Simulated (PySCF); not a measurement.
# CH3N (SMILES C=N): B3LYP/STO-6G

Aim: the energy change on altering one bond length of CH3N at B3LYP/STO-6G, from 2 runs. The job is set up through a Python script.

The calculation is run with PySCF 2.14.0.

**The experiment to reproduce.**

From NIST CCCBDB, for the gas: dipole moment 2 D.

The runs below try to reproduce these values; the comparison stands at the end.

## Step 1: The molecule

CH3N: 5 atoms, total charge 0, spin state singlet. As SMILES, `C=N`. The coordinates come from a PBE0-D4/def2-TZVP relaxation.

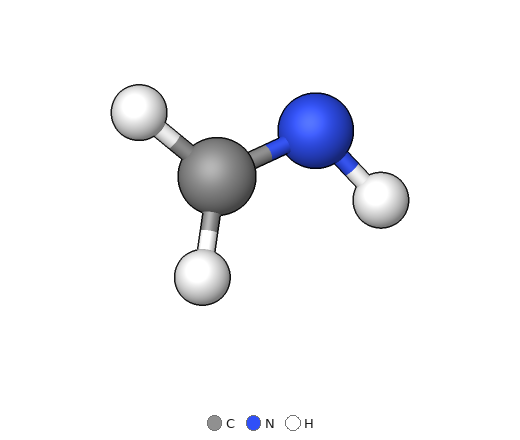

The structure, seen from a chosen angle (carbon grey, nitrogen blue, hydrogen white).

## Step 2: The energy at B3LYP/STO-6G

Contents of calc.py:

```python
from pyscf import gto, dft

mol = gto.M(
    atom='''
C       -0.037200      -0.386500       0.038000
N        0.623200       0.654300      -0.225900
H       -1.090200      -0.400600       0.342700
H        0.457500      -1.356900      -0.036200
H        0.046700       1.489800      -0.118600
''',
    basis='sto-6g',
    verbose=4,
    max_memory=1860,
)

mf = dft.RKS(mol)
mf.xc = 'b3lyp'
mf.conv_tol = 1e-10
mf.grids.level = 5
mf.kernel()
if not mf.converged:
    mf = mf.newton().run(mf.mo_coeff, mf.mo_occ)

energy = mf.e_tot
print(f'total energy: {energy:.8f} hartree')
```

Command:

```bash
$ OMP_NUM_THREADS=1 python calc.py
```

Output:

```text
PySCF version 2.14.0

[INPUT] num. atoms = 5
[INPUT] num. electrons = 16
[INPUT] charge = 0
[INPUT] spin (= nelec alpha-beta = 2S) = 0
[INPUT] symmetry False subgroup None
[INPUT] Mole.unit = angstrom
[INPUT] Symbol           X                Y                Z      unit          X                Y                Z       unit  Magmom
[INPUT]  1 C     -0.037200000000  -0.386500000000   0.038000000000 AA   -0.070297811834  -0.730379147144   0.071809592733 Bohr   0.0
[INPUT]  2 N      0.623200000000   0.654300000000  -0.225900000000 AA    1.177677320829   1.236447803303  -0.426889131539 Bohr   0.0
[INPUT]  3 H     -1.090200000000  -0.400600000000   0.342700000000 AA   -2.060179421001  -0.757024285501   0.647609142888 Bohr   0.0
[INPUT]  4 H      0.457500000000  -1.356900000000  -0.036200000000 AA    0.864549701989  -2.564169378422  -0.068408085709 Bohr   0.0
[INPUT]  5 H      0.046700000000   1.489800000000  -0.118600000000 AA    0.088250210017   2.815313980377  -0.224121518373 Bohr   0.0

nuclear repulsion = 33.0519172009663
number of shells = 9
number of NR pGTOs = 78
number of NR cGTOs = 13
basis = sto-6g
ecp = {}

******** <class 'pyscf.dft.rks.RKS'> ********
method = RKS
initial guess = minao
damping factor = 0
level_shift factor = 0
DIIS = <class 'pyscf.scf.diis.CDIIS'>
diis_start_cycle = 1
diis_space = 8
diis_damp = 0
SCF conv_tol = 1e-10
SCF conv_tol_grad = None
SCF max_cycles = 50
direct_scf = True
direct_scf_tol = 1e-13
XC library pyscf.dft.libxc version 7.0.0
    S. Lehtola, C. Steigemann, M. J.T. Oliveira, and M. A.L. Marques.,  SoftwareX 7, 1–5 (2018)
XC functionals = b3lyp
    P. J. Stephens, F. J. Devlin, C. F. Chabalowski, and M. J. Frisch.,  J. Phys. Chem. 98, 11623 (1994)
radial grids:
    Treutler-Ahlrichs [JCP 102, 346 (1995); DOI:10.1063/1.469408] (M4) radial grids

becke partition: Becke, JCP 88, 2547 (1988); DOI:10.1063/1.454033
pruning grids: <function nwchem_prune>
grids dens level: 5
symmetrized grids: False
atomic radii adjust function: <function treutler_atomic_radii_adjust>
small_rho_cutoff = 0
Set gradient conv threshold to 1e-05
Initial guess from minao.
tot grids = 155712
init E= -94.4875470328015
  HOMO = -0.26257612859569  LUMO = 0.000225952654534289  gap/eV = 7.15121
cycle= 1 E= -94.2601949573173  delta_E= 0.227  |g|= 0.39  |ddm|= 2.76
  HOMO = -0.0770541311154215  LUMO = 0.132000195136732  gap/eV = 5.68866
cycle= 2 E= -94.1534229680133  delta_E= 0.107  |g|= 0.723  |ddm|= 1.25
  HOMO = -0.177653252460531  LUMO = 0.0916846201435801  gap/eV = 7.32906
cycle= 3 E= -94.3103968199052  delta_E= -0.157  |g|= 0.0269  |ddm|= 0.812
  HOMO = -0.18825201222939  LUMO = 0.079483676382229  gap/eV = 7.28546
cycle= 4 E= -94.3106466572369  delta_E= -0.00025  |g|= 0.00922  |ddm|= 0.0522
  HOMO = -0.187928595419346  LUMO = 0.0814676220430682  gap/eV = 7.33064
cycle= 5 E= -94.3106705028135  delta_E= -2.38e-05  |g|= 0.00146  |ddm|= 0.01
  HOMO = -0.188104231953257  LUMO = 0.0814060151998007  gap/eV = 7.33375
cycle= 6 E= -94.3106711131264  delta_E= -6.1e-07  |g|= 0.000228  |ddm|= 0.00153
  HOMO = -0.188121757885999  LUMO = 0.0814049123129273  gap/eV = 7.33419
cycle= 7 E= -94.3106711270535  delta_E= -1.39e-08  |g|= 5.88e-06  |ddm|= 0.000242
  HOMO = -0.188122923418441  LUMO = 0.0814046168643781  gap/eV = 7.33422
cycle= 8 E= -94.3106711270673  delta_E= -1.38e-11  |g|= 1.03e-06  |ddm|= 1.17e-05
  HOMO = -0.188122650275039  LUMO = 0.0814046797502898  gap/eV = 7.33421
Extra cycle  E= -94.3106711270666  delta_E= 6.11e-13  |g|= 1.81e-06  |ddm|= 3.01e-06
converged SCF energy = -94.3106711270666
total energy: -94.31067113 hartree
```

Run time: 2 s. Hardware: 1 thread of Arm Neoverse V2, shared host; peak memory 0.17 GiB.

## Step 3: The distorted shape at the same level

Contents of run.py:

```python
from pyscf import gto, dft

mol = gto.M(
    atom='''
C        0.423974      -1.054863      -0.047835
N        1.084374      -0.014063      -0.311735
H       -0.629026      -1.068963       0.256865
H        0.918674      -2.025263      -0.122035
H        0.046700       1.489800      -0.118600
''',
    basis='sto-6g',
    max_memory=1860,
    verbose=3,
)

mf = dft.RKS(mol, xc='b3lyp')
mf.conv_tol = 1e-10
mf.grids.level = 5
mf.kernel()
if not mf.converged:
    mf = mf.newton().run(mf.mo_coeff, mf.mo_occ)

etot = mf.e_tot
print('E = %.10f Eh' % etot)
```

Command:

```bash
$ OMP_NUM_THREADS=1 python run.py
```

Output:

```text
converged SCF energy = -94.1782238382509
E = -94.1782238383 Eh
```

Wall time 2.1 s (1 thread of Arm Neoverse V2, shared host); peak memory 0.17 GiB.

## Step 4: Summary of results

Level: B3LYP/STO-6G.

```
                                                         quantity         value
                                        first shape: total energy  -94.31067 Eh
                                       first shape: dipole moment        1.77 D
                                         first shape: HOMO energy      -5.12 eV
                                         first shape: LUMO energy       2.22 eV
                                       first shape: HOMO–LUMO gap       7.33 eV
                                    distorted shape: total energy  -94.17822 Eh
                                   distorted shape: dipole moment        1.75 D
                                     distorted shape: HOMO energy      -5.02 eV
                                     distorted shape: LUMO energy       0.04 eV
                                   distorted shape: HOMO–LUMO gap       5.06 eV
energy change with the N2–H5 bond stretched from 1.021 to 1.837 Å      3.604 eV
```

One bond (distorted shape) is far stretched, which a spin-restricted single reference describes badly; a broken-symmetry solution may lie lower. With the N2–H5 bond stretched from 1.021 to 1.837 Å the energy rises by 3.60 eV (83 kcal/mol). The first shape isn't relaxed at this level, so the change isn't measured from a minimum. A restricted reference can't describe the breaking bond well at this length. The measured dipole moment is 2.00 D (NIST CCCBDB); the computed value is 0.23 D (11 %) too low.
